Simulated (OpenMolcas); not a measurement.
# Pa⁴⁺: multiconfigurational calculation

- system: Pa⁴⁺, among 2 point charges of −1 e at 2.33 Å, linear (D∞h), whose field is part of the energies.
- method: state-averaged CASSCF, active space 1 electron in the shell 5f, basis ANO-RCC-VDZP, DKH2 scalar Hamiltonian, spin-orbit coupling by RASSI with atomic mean-field integrals (OpenMolcas)

Input:
```
&GATEWAY
Coord
1

Pa 0.0 0.0 0.0
Basis=ANO-RCC-VDZP
Group=XYZ
NoMove
AngMom=0.0 0.0 0.0
AMFI
XField
1 Angstrom 0
0.000000 0.000000 2.330000 -1.000000
&SEWARD
&RASSCF
FileOrb=start.orb
Symmetry=2
Spin=2
nActEl=1 0 0
Inactive=21 22
Ras2=0 7
CIRoot=7 7 1
SDav=7
CIMx=300
Iter=120 100
PrWF=0.3
OrbListing=Nothing
MaxOrb=0
>>> COPY $Project.JobIph JOB001
&RASSI
NrOfJobIphs=1 7
1 2 3 4 5 6 7
IphNames
JOB001
EJob
SpinOrbit
DIPRint=1.0
SOCoupling=1000.0
Subsets=2
Property=9
'ANGMOM' 1 'ANGMOM' 2 'ANGMOM' 3 'MLTPL  1' 1 'MLTPL  1' 2 'MLTPL  1' 3
'AMFI' 1 'AMFI' 2 'AMFI' 3
SOProperty=3
'ANGMOM' 1 'ANGMOM' 2 'ANGMOM' 3
```

The file start.orb holds starting orbitals from an earlier step. A driver script formed the levels outside the program, from RASSI's spin-orbit matrix and the active-space energies, averaged over the components of each term or state.

Command:
```bash
OMP_NUM_THREADS=1 MOLCAS_MEM=2252 MOLCAS_PROJECT=a pymolcas a.inp > a.log  # once for each step of the input, in one work folder
```

The program's output (extracts):
```
--- SEWARD ---
Basis set label: PA.ANO-RCC...8S7P5D3F1G.

      Electronic valence basis set:
      ------------------
      Associated Effective Charge  91.000000 au
      Associated Actual Charge     91.000000 au
      Nuclear Model: Point charge

      Shell  nPrim  nBasis  Cartesian Spherical Contaminant
         s      27       8        X
         p      24       7        X
         d      18       5                 X
         f      14       3                 X
         g       6       1                 X
                  Relativistic Douglas-Kroll-Hess integrals:
                    - DKH order of Hamiltonian: 2
                    - DKH order of Properties : 0
                  Atomic mean-field integrals
--- RASSCF ---
Wave function specifications:
      -----------------------------

      Number of closed shell electrons          86
      Number of electrons in active shells       1
      Max number of holes in RAS1 space          0
      Max nr of electrons in RAS3 space          0
      Number of inactive orbitals               43
      Number of active orbitals                  7
      Number of secondary orbitals              34
      Spin quantum number                      0.5
      State symmetry                             2
Orbital specifications:
      -----------------------

      Symmetry species                           1   2
                                                ag  au
      Frozen orbitals                            0   0
      Inactive orbitals                         21  22
      Active orbitals                            0   7
      RAS1 orbitals                              0   0
      RAS2 orbitals                              0   7
      RAS3 orbitals                              0   0
      Secondary orbitals                        21  13
      Deleted orbitals                           0   0
      Number of basis functions                 42  42
      Number of CSFs                             7
      Number of root(s) required                 7
      Iter CI   SX   CI       RASSCF       Energy    max ROT     max BLB   max BLB  Level Ln srch  Step   QN
          iter iter root      energy       change     param      element    value   shift minimum  type update
 Nr of preliminary CI iterations:   1
      Total energies have been shifted. Add               -27000.00 au
        1   1    7    0  -177.15193518    0.00E+00  -1.65E-01*  22  32 2  2.49E-01*  0.17   0.00    SX    NO
        2   1    7    0  -177.24478426   -9.28E-02*  3.02E-02   17  30 1  5.85E-02*  0.31   0.00    SX    NO
        3   1    6    0  -177.24910216   -4.32E-03*  5.46E-03   22  32 2  1.47E-02*  0.28   0.00    SX    NO
        4   1    6    0  -177.24935879   -2.57E-04*  1.90E-03   17  30 1  3.01E-03*  0.29   0.00    SX    NO
        5   1    5    0  -177.24937663   -1.78E-05* -4.25E-04   22  32 2  1.07E-03*  0.29   1.01    QN   YES
        6   1    4    0  -177.24937828   -1.65E-06* -1.74E-04   22  26 2  3.61E-04*  0.29   1.22    QN   YES
        7   1    4    0  -177.24937838   -9.82E-08*  5.00E-05   22  26 2  9.16E-05   0.29   1.17    QN   YES
        8   1    4    0  -177.24937838   -8.04E-09  -1.19E-05   22  32 2 -2.29E-05   0.29   1.31    QN   YES
      Convergence after  8 iterations
        9   1    4    0  -177.24937839   -8.48E-10  -1.19E-05   21  25 2 -4.95E-06   0.29   1.31    QN   YES
      Natural orbitals and occupation numbers for root  1
      sym 2:  -0.000000  -0.000000   0.000000   0.000000  -0.000000  -0.000000   1.000000
      Natural orbitals and occupation numbers for root  2
      sym 2:   1.000000  -0.000000   0.000000   0.000000   0.000000  -0.000000   0.000000
      Natural orbitals and occupation numbers for root  3
      sym 2:  -0.000000  -0.000000   0.000000   0.000000  -0.000000   1.000000   0.000000
::    RASSCF root number  1 Total energy: -27177.26021142
::    RASSCF root number  2 Total energy: -27177.26021142
::    RASSCF root number  3 Total energy: -27177.25142167
::    RASSCF root number  4 Total energy: -27177.25142167
::    RASSCF root number  5 Total energy: -27177.24254324
::    RASSCF root number  6 Total energy: -27177.24254324
::    RASSCF root number  7 Total energy: -27177.23729606
--- RASSI ---
SPIN-FREE ENERGIES:
  (Shifted by EMIN (a.u.) =     -27177.2602114196)

 SF State       Relative EMIN(au)   Rel lowest level(eV)    D:o, cm**(-1)      L_eff

     1             0.0000000000        0.0000000000              0.0000         3.0
     2             0.0000000000        0.0000000000              0.0000         3.0
     3             0.0087897542        0.2391813969           1929.1281         3.0
     4             0.0087897542        0.2391813969           1929.1281         3.0
     5             0.0176681836        0.4807757693           3877.7181         3.0
     6             0.0176681836        0.4807757693           3877.7181         3.0
     7             0.0229153629        0.6235587898           5029.3408         3.0
     Dipole printing threshold changed to   1.00000000E+00
Eigenvalues of complex Hamiltonian:
   -----------------------------------
  (Shifted by EMIN (a.u.) =     -27177.2602114196)

 SO State       Relative EMIN(au)   Rel lowest level(eV)    D:o, cm**(-1)     J-value

     1            -0.0154305003        0.0000000000              0.0000         1.2
     2            -0.0154305003        0.0000000000              0.0000         1.2
     3            -0.0057855012        0.2624537975           2116.8326         2.1
     4            -0.0057855012        0.2624537975           2116.8326         2.1
     5             0.0026255044        0.4913289193           3962.8350         2.5
     6             0.0026255044        0.4913289193           3962.8350         2.5
     7             0.0122949920        0.7544490810           6085.0422         1.4
     8             0.0122949920        0.7544490810           6085.0422         1.4
     9             0.0202164310        0.9700024176           7823.5971         2.6
    10             0.0202164310        0.9700024176           7823.5971         2.6
    11             0.0282119392        1.1875712804           9578.4083         3.2
    12             0.0282119392        1.1875712804           9578.4083         3.2
    13             0.0336983734        1.3368647602          10782.5415         3.5
    14             0.0336983734        1.3368647602          10782.5415         3.5
Weights of the five most important spin-orbit-free states for each spin-orbit state.

 SO State  Total energy (au)           Spin-free states, spin, and weights
 -------------------------------------------------------------------------------------------------------
    1        -0.015431       2 0.5  0.4560    1 0.5  0.4560    3 0.5  0.0440    4 0.5  0.0440    5 0.5  0.0000
    2        -0.015431       1 0.5  0.4560    2 0.5  0.4560    4 0.5  0.0440    3 0.5  0.0440    5 0.5  0.0000
    3        -0.005786       3 0.5  0.4076    4 0.5  0.4076    5 0.5  0.0924    6 0.5  0.0924    1 0.5  0.0000
    4        -0.005786       3 0.5  0.4076    4 0.5  0.4076    5 0.5  0.0924    6 0.5  0.0924    1 0.5  0.0000
    5         0.002626       7 0.5  0.3470    6 0.5  0.3265    5 0.5  0.3265    4 0.5  0.0000    3 0.5  0.0000
    6         0.002626       7 0.5  0.3470    6 0.5  0.3265    5 0.5  0.3265    3 0.5  0.0000    4 0.5  0.0000
    7         0.012295       1 0.5  0.5000    2 0.5  0.5000    3 0.5  0.0000    4 0.5  0.0000    5 0.5  0.0000
    8         0.012295       2 0.5  0.5000    1 0.5  0.5000    3 0.5  0.0000    4 0.5  0.0000    5 0.5  0.0000
    9         0.020216       4 0.5  0.4560    3 0.5  0.4560    1 0.5  0.0440    2 0.5  0.0440    5 0.5  0.0000
   10         0.020216       4 0.5  0.4560    3 0.5  0.4560    1 0.5  0.0440    2 0.5  0.0440    5 0.5  0.0000
   11         0.028212       5 0.5  0.4076    6 0.5  0.4076    3 0.5  0.0924    4 0.5  0.0924    7 0.5  0.0000
   12         0.028212       5 0.5  0.4076    6 0.5  0.4076    3 0.5  0.0924    4 0.5  0.0924    7 0.5  0.0000
```

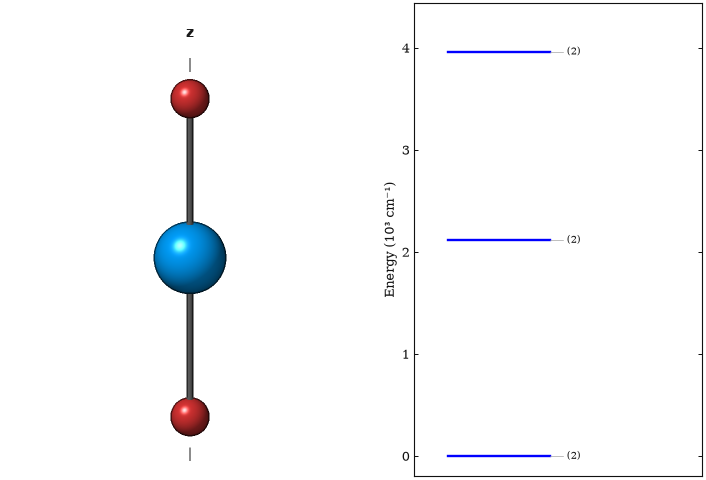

*Pa⁴⁺ (5f) among 2 point charges of −1 e at 2.33 Å, arranged as: linear (D∞h), with its levels. Labels give the representation in O, Td, D4 or D3 as the site allows (double group for half-integer spin) where it could be assigned and, in brackets, the degeneracy; spin-free states, where drawn, share the zero of the spin-orbit levels.*

The ground level is a Kramers doublet, 100 % from states of spin multiplicity 2, effective J = 2.51, with |mJ| = 5/2 the largest share (100 %). Its principal g values are 0.00, 0.00 and 4.17, easy-axis. The next level lies at 2,120 cm⁻¹. The lowest J multiplet spreads over 3,960 cm⁻¹.

Summary:

- outcome: converged
- energy of the lowest spin-free term: −27177.26021 hartree
- energy of the lowest spin-orbit level: −27177.27564 hartree
- largest spread among components of a term: 0.0 cm⁻¹
- hardware: 1 CPU thread, shared host
- wall time: 1.9 s

Remarks:

Limits: point charges have no covalency.
